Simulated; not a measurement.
# TaRh3: under pressure, part 4 of 4

Aim: for TaRh3, follow cell and modes under pressure.

DFT PBEsol, scalar-relativistic, plane waves, PAW. Earlier steps stand in the parts before.

**7. Elastic constants at 10 GPa**

input.yaml

```yaml
crystal:
  lattice:
    - [3.8068983838, 0.0, 0.0]
    - [0.0, 3.8068983838, 0.0]
    - [0.0, 0.0, 3.8068983838]
  atoms:
    - { symbol: Ta, position: [0.0, 0.0, 0.0] }
    - { symbol: Rh, position: [0.0, 0.5, 0.5] }
    - { symbol: Rh, position: [0.5, 0.0, 0.5] }
    - { symbol: Rh, position: [0.5, 0.5, 0.0] }
basis:
  ecutwfc: 420
kpoints:
  mp_grid: { grid: [12, 12, 12] }
hamiltonian:
  xc: pbesol
scf:
  occupations: { method: fermi_dirac, width: 0.15 }
output:
  forces: true
  stress: true
  eigenvalues: true
elastic:
  mode: relaxed_ion
  amplitude: 0.005
  stencil: two_point
```

On the command line:

```
$ dft run input.yaml --threads 1 --pin off --max-ram 3072MiB --backend cpu --events-out ev --progress --plain --runs-dir out
```

What it wrote:

```text
Warning: RAYON_NUM_THREADS=1 ignored (pool sized by the plan → 1); use --threads N
band count auto-derived: 41 (N_el = 64.0; filled up to band 32; 39 by the electrons, moments and atoms)
Engine: dft, aarch64-unknown-linux-gnu
Pseudopotentials: kind: paw
Pseudopotential: Ta, paw, valence charge 13, recommended cutoff 420 eV (normal), Ta.paw
Pseudopotential: Rh, paw, valence charge 17, recommended cutoff 420 eV (normal), Rh.paw
Functional definition: PBEsol
  exchange = pbesol_x
  correlation = pbesol_c
Crystal: 4 atoms, lattice volume = 55.171 Å³
Basis set: ecut = 420 eV, 1045 PW (Γ), exchange–correlation on 54×54×54 points (8 copies of the dense FFT grid, shifted against one another)
Bands: 41, of which v1, the nominal top of the filled ones, is band 32 counted from 1 (31 counted from 0)
Symmetry: 48 space group operations
Space group: Pm-3m (ITA 221), of the structure as read, at distance tolerance 3.8e-5 Å
k-points: 84 of 1728
Non-local potential: Ta, projectors of the file, l = 0: 3, l = 1: 2, l = 2: 2, l = 3: 1
Non-local potential: Rh, projectors of the file, l = 0: 3, l = 1: 2, l = 2: 2, l = 3: 1
PAW form: soft (Blöchl's): semilocal exchange-correlation on the pseudo side does not see the compensation charge
PAW frozen core: Ta, regenerated for the run's functional, and the local potential with it (the file was generated under x = pbe(κ = 0.804, μ = 0.2195149727645171), c = pbe(β = 0.06672455060314922))
PAW frozen core: Rh, regenerated for the run's functional, and the local potential with it (the file was generated under x = pbe(κ = 0.804, μ = 0.2195149727645171), c = pbe(β = 0.06672455060314922))
PAW one-centre angular grid: Ta, 590 points (default); XC on 64 Gauss nodes
PAW one-centre angular grid: Rh, 590 points (default); XC on 64 Gauss nodes
Initial density: superposition of atomic densities (neutral atoms: chi_scale 0, normalization atom), corrected by the library's trained network
Initial wavefunctions: pseudopotential atomic-orbital guess
Functional: x = pbesol(κ = 0.804, μ = 0.12345679012345678), c = pbesol(β = 0.046)
SCF iter   1: F=—  HF=-28825.274106 eV  |F-HF|=—  |Δ(HF+E_count)|=         —  Δρ=1.01e-2  dr2=6.94e-2  ethr=1.77e-3  ⟨swp⟩=5.6  Hψ=12287  notcnv=0
preconditioner: auto → Kerker (q_TF=auto, 2.797 Å⁻¹)  [metal: Δε(μ)=0.010 eV  Ē_g=7.429 eV  σ=0.150 eV  W_gap=0.02  n_scr=18 (ndim 8)  ℏωp=28.3 eV  f_vac=0.000  D(μ)=2.09/eV (n_scr^D=18)]
SCF iter   2: F=—  HF=-28825.267157 eV  |F-HF|=—  |Δ(HF+E_count)|=   6.95e-3  Δρ=4.47e-3  dr2=1.51e-2  ethr=1.08e-4  ⟨swp⟩=1.0  Hψ=4117  notcnv=0
SCF iter   3: F=—  HF=-28825.264971 eV  |F-HF|=—  |Δ(HF+E_count)|=   2.19e-3  Δρ=7.15e-4  dr2=3.30e-4  ethr=2.36e-5  ⟨swp⟩=2.2  Hψ=4525  notcnv=0
SCF iter   4: F=—  HF=-28825.264928 eV  |F-HF|=—  |Δ(HF+E_count)|=   4.30e-5  Δρ=1.30e-4  dr2=2.21e-5  ethr=5.16e-7  ⟨swp⟩=2.1  Hψ=5689  notcnv=0
SCF iter   5: F=—  HF=-28825.264933 eV  |F-HF|=—  |Δ(HF+E_count)|=   4.85e-6  Δρ=3.68e-5  dr2=4.92e-7  ethr=3.45e-8  ⟨swp⟩=1.0  Hψ=3450  notcnv=0
SCF iter   6: F=—  HF=-28825.264931 eV  |F-HF|=—  |Δ(HF+E_count)|=   1.53e-6  Δρ=4.79e-6  dr2=1.13e-8  ethr=7.69e-10  ⟨swp⟩=2.0  Hψ=4349  notcnv=0
SCF iter   7: F=—  HF=-28825.264931 eV  |F-HF|=—  |Δ(HF+E_count)|=  1.96e-10  Δρ=1.53e-6  dr2=1.25e-9  ethr=1.76e-11  ⟨swp⟩=2.3  Hψ=5333  notcnv=0
SCF iter   8: F=—  HF=-28825.264931 eV  |F-HF|=—  |Δ(HF+E_count)|=  2.51e-10  Δρ=2.86e-7  dr2=5.47e-11  ethr=1.95e-12  ⟨swp⟩=2.0  Hψ=4596  notcnv=0
SCF iter   9: F=—  HF=-28825.264931 eV  |F-HF|=—  |Δ(HF+E_count)|=  1.82e-11  Δρ=4.77e-8  dr2=1.59e-12  ethr=8.55e-14 (applied; sched 1.00e-12)  ⟨swp⟩=2.1  Hψ=4612  notcnv=0
SCF iter  10: F=-28825.264931 eV  HF=-28825.264931 eV  |F-HF|=7.28e-12  |Δ(HF+E_count)|=  7.28e-12  Δρ=8.93e-9  dr2=3.94e-14  ethr=1.00e-12  ⟨swp⟩=4.6  Hψ=11322  notcnv=0
SCF 1 converged in 10 iterations: F = -28825.264931 eV  dr2 = 3.94e-14
Crystal: 4 atoms, lattice volume = 54.896 Å³
Symmetry: 16 space group operations
k-points: 196 of 1728
Initial density: handed on by an earlier stage of this run
Initial wavefunctions: those handed on with the density
iter 1 solved again at ethr=3.26e-6 eV; its pass at ethr=3.10e-3 eV (dr2=2.09e-3 eV) is discarded
SCF iter   1: F=—  HF=-28825.245722 eV  |F-HF|=—  |Δ(HF+E_count)|=         —  Δρ=1.38e-3  dr2=1.89e-3  ethr=3.26e-6  ⟨swp⟩=2.2  Hψ=33181  notcnv=0
preconditioner: auto → Kerker (q_TF=auto, 2.799 Å⁻¹)  [metal: Δε(μ)=0.007 eV  Ē_g=7.488 eV  σ=0.150 eV  W_gap=0.01  n_scr=18 (ndim 8)  ℏωp=28.4 eV  f_vac=0.000  D(μ)=2.09/eV (n_scr^D=18)]
SCF iter   2: F=—  HF=-28825.245538 eV  |F-HF|=—  |Δ(HF+E_count)|=   1.83e-4  Δρ=7.09e-4  dr2=5.65e-4  ethr=2.96e-6  ⟨swp⟩=1.0  Hψ=8036  notcnv=0
SCF iter   3: F=—  HF=-28825.245454 eV  |F-HF|=—  |Δ(HF+E_count)|=   8.38e-5  Δρ=1.22e-4  dr2=1.90e-5  ethr=8.83e-7  ⟨swp⟩=1.0  Hψ=8036  notcnv=0
SCF iter   4: F=—  HF=-28825.245451 eV  |F-HF|=—  |Δ(HF+E_count)|=   3.21e-6  Δρ=2.77e-5  dr2=5.42e-7  ethr=2.96e-8  ⟨swp⟩=1.1  Hψ=8056  notcnv=0
SCF iter   5: F=—  HF=-28825.245452 eV  |F-HF|=—  |Δ(HF+E_count)|=   5.34e-7  Δρ=6.87e-6  dr2=1.56e-8  ethr=8.47e-10  ⟨swp⟩=2.0  Hψ=11160  notcnv=0
SCF iter   6: F=—  HF=-28825.245452 eV  |F-HF|=—  |Δ(HF+E_count)|=   3.30e-9  Δρ=1.20e-6  dr2=8.01e-10  ethr=2.43e-11  ⟨swp⟩=2.2  Hψ=13080  notcnv=0
SCF iter   7: F=—  HF=-28825.245452 eV  |F-HF|=—  |Δ(HF+E_count)|=  9.82e-11  Δρ=5.33e-7  dr2=1.75e-10  ethr=1.25e-12  ⟨swp⟩=2.3  Hψ=13363  notcnv=0
SCF iter   8: F=—  HF=-28825.245452 eV  |F-HF|=—  |Δ(HF+E_count)|=  3.64e-11  Δρ=1.07e-7  dr2=7.44e-12  ethr=2.73e-13 (applied; sched 1.00e-12)  ⟨swp⟩=2.0  Hψ=10561  notcnv=0
SCF iter   9: F=—  HF=-28825.245452 eV  |F-HF|=—  |Δ(HF+E_count)|=  3.64e-12  Δρ=3.39e-8  dr2=6.16e-13  ethr=1.16e-14 (applied; sched 1.00e-12)  ⟨swp⟩=2.2  Hψ=10724  notcnv=0
SCF iter  10: F=-28825.245452 eV  HF=-28825.245452 eV  |F-HF|=3.64e-12  |Δ(HF+E_count)|=  3.64e-12  Δρ=8.85e-9  dr2=3.19e-14  ethr=1.00e-12  ⟨swp⟩=4.0  Hψ=24721  notcnv=0
SCF 2 converged in 10 iterations: F = -28825.245452 eV  dr2 = 3.19e-14
Crystal: 4 atoms, lattice volume = 55.447 Å³
iter 1 solved again at ethr=1.38e-9 eV; its pass at ethr=3.10e-3 eV (dr2=8.86e-7 eV) is discarded
SCF iter   1: F=—  HF=-28825.279978 eV  |F-HF|=—  |Δ(HF+E_count)|=         —  Δρ=2.15e-4  dr2=9.01e-7  ethr=1.38e-9  ⟨swp⟩=2.4  Hψ=32685  notcnv=0
preconditioner: auto → Kerker (q_TF=auto, 2.794 Å⁻¹)  [metal: Δε(μ)=0.003 eV  Ē_g=7.408 eV  σ=0.150 eV  W_gap=0.00  n_scr=18 (ndim 8)  ℏωp=28.2 eV  f_vac=0.000  D(μ)=2.14/eV (n_scr^D=18)]
SCF iter   2: F=—  HF=-28825.279988 eV  |F-HF|=—  |Δ(HF+E_count)|=   1.00e-5  Δρ=1.09e-4  dr2=2.40e-7  ethr=1.38e-9  ⟨swp⟩=1.0  Hψ=8036  notcnv=0
SCF iter   3: F=—  HF=-28825.279990 eV  |F-HF|=—  |Δ(HF+E_count)|=   2.03e-6  Δρ=2.65e-6  dr2=4.96e-9  ethr=3.74e-10  ⟨swp⟩=1.0  Hψ=8036  notcnv=0
SCF iter   4: F=—  HF=-28825.279990 eV  |F-HF|=—  |Δ(HF+E_count)|=  9.97e-10  Δρ=1.19e-6  dr2=7.46e-10  ethr=7.75e-12  ⟨swp⟩=1.4  Hψ=8137  notcnv=0
SCF iter   5: F=—  HF=-28825.279990 eV  |F-HF|=—  |Δ(HF+E_count)|=  2.18e-11  Δρ=1.20e-7  dr2=6.77e-12  ethr=1.17e-12  ⟨swp⟩=2.0  Hψ=10875  notcnv=0
SCF iter   6: F=—  HF=-28825.279990 eV  |F-HF|=—  |Δ(HF+E_count)|=    0.00e0  Δρ=3.59e-8  dr2=8.92e-13  ethr=1.06e-14 (applied; sched 1.00e-12)  ⟨swp⟩=2.0  Hψ=12081  notcnv=0
SCF iter   7: F=-28825.279990 eV  HF=-28825.279990 eV  |F-HF|=3.64e-12  |Δ(HF+E_count)|=  3.64e-12  Δρ=9.16e-9  dr2=4.08e-14  ethr=1.00e-12  ⟨swp⟩=2.8  Hψ=27132  notcnv=0
SCF 3 converged in 7 iterations: F = -28825.279990 eV  dr2 = 4.08e-14
Symmetry: 8 space group operations
k-points: 301 of 1728
iter 1 solved again at ethr=1.55e-7 eV; its pass at ethr=3.10e-3 eV (dr2=9.93e-5 eV) is discarded
SCF iter   1: F=—  HF=-28825.263926 eV  |F-HF|=—  |Δ(HF+E_count)|=         —  Δρ=5.65e-4  dr2=5.06e-5  ethr=1.55e-7  ⟨swp⟩=3.0  Hψ=56976  notcnv=0
preconditioner: auto → Kerker (q_TF=auto, 2.797 Å⁻¹)  [metal: Δε(μ)=0.002 eV  Ē_g=7.452 eV  σ=0.150 eV  W_gap=0.00  n_scr=18 (ndim 8)  ℏωp=28.3 eV  f_vac=0.000  D(μ)=2.12/eV (n_scr^D=18)]
SCF iter   2: F=—  HF=-28825.263923 eV  |F-HF|=—  |Δ(HF+E_count)|=   3.38e-6  Δρ=2.90e-4  dr2=1.65e-5  ethr=7.91e-8  ⟨swp⟩=1.0  Hψ=12341  notcnv=0
SCF iter   3: F=—  HF=-28825.263917 eV  |F-HF|=—  |Δ(HF+E_count)|=   6.38e-6  Δρ=3.68e-5  dr2=4.85e-7  ethr=2.58e-8  ⟨swp⟩=2.2  Hψ=19326  notcnv=0
SCF iter   4: F=—  HF=-28825.263917 eV  |F-HF|=—  |Δ(HF+E_count)|=   6.97e-7  Δρ=7.37e-6  dr2=8.46e-9  ethr=7.57e-10  ⟨swp⟩=2.6  Hψ=19838  notcnv=0
SCF iter   5: F=—  HF=-28825.263917 eV  |F-HF|=—  |Δ(HF+E_count)|=  3.67e-10  Δρ=1.08e-6  dr2=2.16e-10  ethr=1.32e-11  ⟨swp⟩=1.6  Hψ=15247  notcnv=0
SCF iter   6: F=—  HF=-28825.263917 eV  |F-HF|=—  |Δ(HF+E_count)|=  1.82e-11  Δρ=1.87e-7  dr2=6.66e-12  ethr=3.37e-13 (applied; sched 1.00e-12)  ⟨swp⟩=2.5  Hψ=20325  notcnv=0
SCF iter   7: F=-28825.263917 eV  HF=-28825.263917 eV  |F-HF|=3.64e-12  |Δ(HF+E_count)|=    0.00e0  Δρ=2.44e-8  dr2=9.05e-14  ethr=1.00e-12  ⟨swp⟩=3.0  Hψ=51928  notcnv=0
SCF 4 converged in 7 iterations: F = -28825.263917 eV  dr2 = 9.05e-14
iter 1 solved again at ethr=4.72e-10 eV; its pass at ethr=3.10e-3 eV (dr2=3.02e-7 eV) is discarded
SCF iter   1: F=—  HF=-28825.263912 eV  |F-HF|=—  |Δ(HF+E_count)|=         —  Δρ=1.24e-4  dr2=2.97e-7  ethr=4.72e-10  ⟨swp⟩=2.5  Hψ=50252  notcnv=0
SCF iter   2: F=—  HF=-28825.263917 eV  |F-HF|=—  |Δ(HF+E_count)|=   4.84e-6  Δρ=6.31e-5  dr2=6.72e-8  ethr=4.64e-10  ⟨swp⟩=1.0  Hψ=12341  notcnv=0
SCF iter   3: F=—  HF=-28825.263917 eV  |F-HF|=—  |Δ(HF+E_count)|=   6.41e-7  Δρ=2.76e-6  dr2=5.55e-10  ethr=1.05e-10  ⟨swp⟩=1.0  Hψ=12341  notcnv=0
SCF iter   4: F=—  HF=-28825.263917 eV  |F-HF|=—  |Δ(HF+E_count)|=  9.60e-10  Δρ=4.11e-7  dr2=8.55e-11  ethr=8.68e-13 (applied; sched 1.00e-12)  ⟨swp⟩=1.4  Hψ=12731  notcnv=0
SCF iter   5: F=—  HF=-28825.263917 eV  |F-HF|=—  |Δ(HF+E_count)|=  1.46e-11  Δρ=8.09e-8  dr2=4.87e-12  ethr=1.34e-13 (applied; sched 1.00e-12)  ⟨swp⟩=2.0  Hψ=16480  notcnv=0
SCF iter   6: F=—  HF=-28825.263917 eV  |F-HF|=—  |Δ(HF+E_count)|=  7.28e-12  Δρ=1.96e-8  dr2=1.33e-13  ethr=7.61e-15 (applied; sched 1.00e-12)  ⟨swp⟩=2.4  Hψ=18518  notcnv=0
SCF iter   7: F=-28825.263917 eV  HF=-28825.263917 eV  |F-HF|=7.28e-12  |Δ(HF+E_count)|=  1.46e-11  Δρ=4.65e-9  dr2=1.05e-14  ethr=1.00e-12  ⟨swp⟩=4.0  Hψ=36594  notcnv=0
SCF 5 converged in 7 iterations: F = -28825.263917 eV  dr2 = 1.05e-14
SCF converged after 10 iterations
Free energy (F): -28825.264931 eV
Harris-Foulkes:  -28825.264931 eV  (|F-HF|=7.28e-12)
Internal energy: -28825.101807 eV  (E = F + TS)
E sigma→0 (E₀):  -28825.183369 eV
Entropy (-TS):   -0.163124 eV (-40.781 meV/atom)
Fermi energy:    23.134700 eV
--- Per-component energies (eV) ---
  E_band       = -278.647940
  E_kinetic    = 2094.725356
  E_local      = -5211.463475  (includes V_loc(G=0)·N_el)
  E_nonlocal   = 1084.912577
  E_hartree    = 1863.634586
  E_xc         = -883.440830
  E_vxc        = -1043.858432  (∫ρ·V_xc dr)
  E_paw        = -18844.082961  (= ΣΔE_a)
  E_vpaw       = -930.235728  (= ΣTr[D̂ρ^β])
  E_aug_tail   = 0.002583  (compensation charges beyond the density's cutoff)
  E_ewald      = -8930.431889
  E_core_change = 1.042246  (= ΣΔE_core)
  E_smearing   = -0.163124  (= −TS)
  E_closure    = -0.000000  (closes the sum)
  Σ components = -28825.264931   (vs F -28825.264931, Δ=0.00e0)
--- Forces (eV/Å), atoms counted from 1 ---
  atom   1  Ta    -0.00000000    -0.00000000    -0.00000000
  atom   2  Rh     0.00000000     0.00000000     0.00000000
  atom   3  Rh    -0.00000000    -0.00000000    -0.00000000
  atom   4  Rh     0.00000000    -0.00000000     0.00000000
  max |Σ_I F_I| component: 8.91e-29 eV/Å
--- Stress (GPa, compression-positive) ---
       10.014625       0.000000       0.000000
       -0.000000      10.014625       0.000000
        0.000000       0.000000      10.014625
  P = ⅓ Tr σ = 10.0146 GPa (100.146 kbar)
--- Band table (eV; the first three rows and the last of 84) ---
  k-point 0: bands = ["-55.5061", "-55.3920", "-55.3920", "-45.0416", "-23.6380", "-23.6380", "-23.6380", "-23.3633", "-23.3633", "-23.3633", "-23.1140", "-23.1140", "-23.1140", "-11.5385", "-11.5385", "-11.5385", "14.5640", "16.5378", "16.5378", "16.8577", "17.1730", "17.1730", "17.1730", "20.3767", "20.3767", "20.3767", "22.5689", "22.5689", "23.6310", "24.1929", "24.1929", "24.1929", "26.4741", "26.4741", "26.5482", "26.5482", "26.5482", "27.9300", "27.9300", "27.9300", "35.3803"]
  k-point 1: bands = ["-55.5044", "-55.3937", "-55.3919", "-45.0417", "-23.6330", "-23.6330", "-23.6300", "-23.3649", "-23.3649", "-23.3640", "-23.1225", "-23.1175", "-23.1175", "-11.5441", "-11.5399", "-11.5399", "14.6677", "16.6057", "16.6141", "16.9201", "17.2158", "17.2427", "17.2427", "20.3075", "20.4241", "20.4241", "22.4919", "22.5839", "23.5516", "23.8587", "23.8587", "24.1931", "25.8713", "26.3435", "26.3435", "26.3854", "26.7047", "27.9156", "28.3368", "28.3368", "35.1252"]
  k-point 2: bands = ["-55.4993", "-55.3987", "-55.3919", "-45.0418", "-23.6184", "-23.6184", "-23.6067", "-23.3698", "-23.3698", "-23.3658", "-23.1471", "-23.1272", "-23.1272", "-11.5590", "-11.5435", "-11.5435", "14.9707", "16.7949", "16.8354", "17.1028", "17.3426", "17.4501", "17.4501", "20.1092", "20.5607", "20.5607", "22.2720", "22.6224", "23.1044", "23.1044", "23.3167", "24.1939", "24.8896", "25.8546", "25.8546", "26.1512", "26.4980", "27.8784", "29.2473", "29.2473", "34.6467"]
  k-point 83: bands = ["-55.4292", "-55.4292", "-55.4292", "-45.0407", "-23.7252", "-23.6446", "-23.6446", "-23.6446", "-23.1922", "-23.1922", "-23.1922", "-23.0888", "-23.0888", "-11.5619", "-11.5619", "-11.5619", "16.6410", "16.9368", "16.9368", "16.9368", "19.8395", "19.8395", "19.8395", "20.4220", "20.4220", "20.4220", "20.7185", "20.7185", "23.7241", "23.7241", "23.7241", "23.7545", "24.0096", "24.0096", "24.0096", "26.1059", "26.1059", "26.1059", "26.9679", "26.9679", "32.2639"]
--- Elastic constants: 2 strain directions × 2 members + reference (group order 48) ---
  dense FFT box of the reference and of every strained cell: 27×27×27
  strains applied: 11, 23; error gains: componentwise 1.00 (the most a stress slope's error grows in a printed constant), spectral 1.73 (1 for all six strains in a standard setting)
  C = ∂σ_k/∂η_j (tension-positive GPa; Voigt order 11 22 33 23 13 12):
       515.012    248.292    248.292     -0.000     -0.000     -0.000
       248.292    515.012    248.292     -0.000     -0.000     -0.000
       248.292    248.292    515.012     -0.000     -0.000     -0.000
        -0.000     -0.000      0.000    231.753     -0.000      0.000
         0.000      0.000     -0.000      0.000    231.753      0.000
        -0.000     -0.000     -0.000      0.000      0.000    231.753
  reference stress σ⁰ (GPa):    -10.015    -10.015    -10.015     -0.000     -0.000      0.000
  C* (energy form; C + prestress term) asymmetry max|C*_kj − C*_jk| = 8.527e-14 GPa — a small one proves nothing (zero by symmetry where the batch's group is 432, −43m or m−3m); a large one is finite-difference/SCF noise where every solve meets its electron count
  moduli (Voigt/Reuss/Hill, GPa): K = 337.20/337.20/337.20   G = 192.40/178.94/185.67   E = 470.63   ν = 0.267
  mechanically stable: yes (min eigenvalue of sym C = 231.75 GPa)
  strain η (Voigt 11):  stress-route row diagonal C_11 = 515.01 GPa, energy-path curvature d²(F+E_count+ΔE)/dδ²/Ω₀ = 515.01 GPa
         δ    σ_11 (GPa)             F (eV)   n_scf  n_hpsi   n_pw
    -5.000e-3     -12.6274      -28825.2454517      10  143598   1092   relax 0 steps, max|allowed force component| 1.01e-29 eV/Å
     5.000e-3      -7.4772      -28825.2799903       7  109674   1108   relax 0 steps, max|allowed force component| 8.68e-30 eV/Å
  strain η (Voigt 23):  stress-route row diagonal C_44 = 231.75 GPa, energy-path curvature d²(F+E_count+ΔE)/dδ²/Ω₀ = 236.81 GPa
         δ    σ_23 (GPa)             F (eV)   n_scf  n_hpsi   n_pw
    -5.000e-3      -1.1588      -28825.2639172       7  200105   1108   relax 0 steps, max|allowed force component| 3.43e-29 eV/Å
     5.000e-3       1.1588      -28825.2639172       7  163379   1108   relax 0 steps, max|allowed force component| 9.66e-30 eV/Å
```

It took 1.7 min on 1 thread of Arm Neoverse V2, shared host; peak memory 0.75 GiB.

The cell stands under 10.0 GPa, so these are stress–strain coefficients at that pressure.

Derived from the tensor and the density, 14.738 g/cm³, with v_l = √((B+4G/3)/ρ), v_t = √(G/ρ), v_m = [(2/v_t³+1/v_l³)/3]^(−1/3) and Θ = (ħ/k_B)·v_m·(6π²n/V)^(1/3):

| quantity | value |
| --- | --- |
| bulk modulus B | 337.2 GPa |
| shear modulus G | 185.7 GPa |
| B/G | 1.82 |
| universal anisotropy index | 0.38 |
| sound speeds v_l, v_t | 6299, 3549 m/s |
| Debye temperature Θ | 490 K |

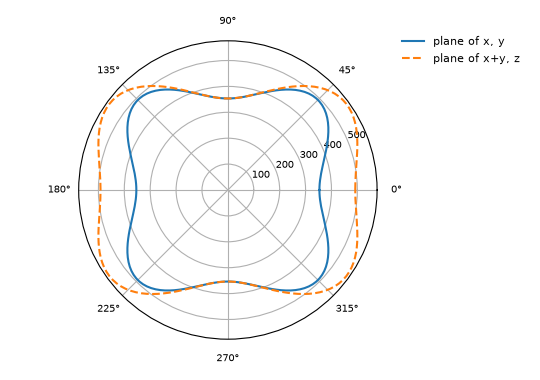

Young's modulus (GPa, as the radius) by direction in planes through the Cartesian axes; the angle runs from the first direction named to the second, and planes that repeat another are left out.

**8. Pressure by pressure**

– marks what wasn't computed in this session; modes, where two pressures or more have them, stand by rank, without the LO field. With fixed occupations a gap that closes under pressure can go unseen.

|  | 0 GPa | 3 GPa | 10 GPa |
| --- | --- | --- | --- |
| volume (Å³/atom) | 14.24 | 14.10 | 13.79 |
| gap on the mesh (eV) | 0.00 | 0.00 | 0.00 |
| mode 1 (cm⁻¹) | 130 | 134 | 143 |
| mode 4 (cm⁻¹) | 179 | 184 | 194 |
| mode 7 (cm⁻¹) | 227 | 233 | 245 |
| C11 (GPa) | – | 472 | 515 |
| C12 (GPa) | – | 221 | 248 |
| C44 (GPa) | – | 214 | 232 |
| B, Voigt (GPa) | – | 305 | 337 |

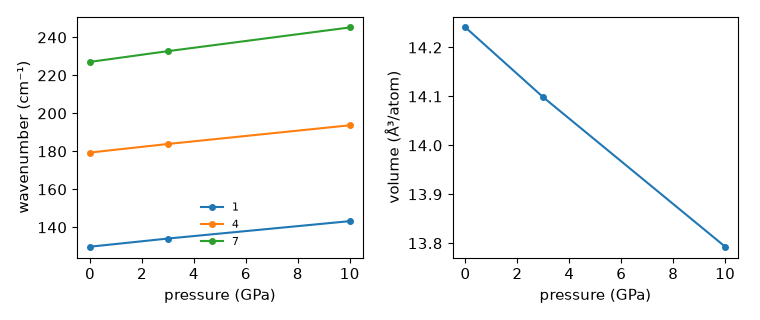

Optical modes at Γ by rank (imaginary ones below zero) and volume.

**9. Results**

The summary covers parts 1 to 4.

| quantity | value |
| --- | --- |
| optical modes at Γ at 3 GPa | 134 to 233 cm⁻¹ |
| C11, C12, C44 (relaxed-ion at 3 GPa) | 472, 221, 214 GPa |
| B, G, E (Hill) (relaxed-ion at 3 GPa) | 305, 173, 436 GPa |
| optical modes at Γ at 10 GPa | 143 to 245 cm⁻¹ |
| C11, C12, C44 (relaxed-ion at 10 GPa) | 515, 248, 232 GPa |
| B, G, E (Hill) (relaxed-ion at 10 GPa) | 337, 186, 471 GPa |
| volume at 10 GPa | 0.969 of that at rest |

What this shows: At 10 GPa the volume is 3.1 % smaller. From 0 to 10 GPa the highest mode moves by +18 cm⁻¹ and the lowest goes from 130 to 143 cm⁻¹. Other phases may be more stable at such pressures. The runs treat Ta without spin-orbit coupling. For a metal these values are sensitive to the k mesh.
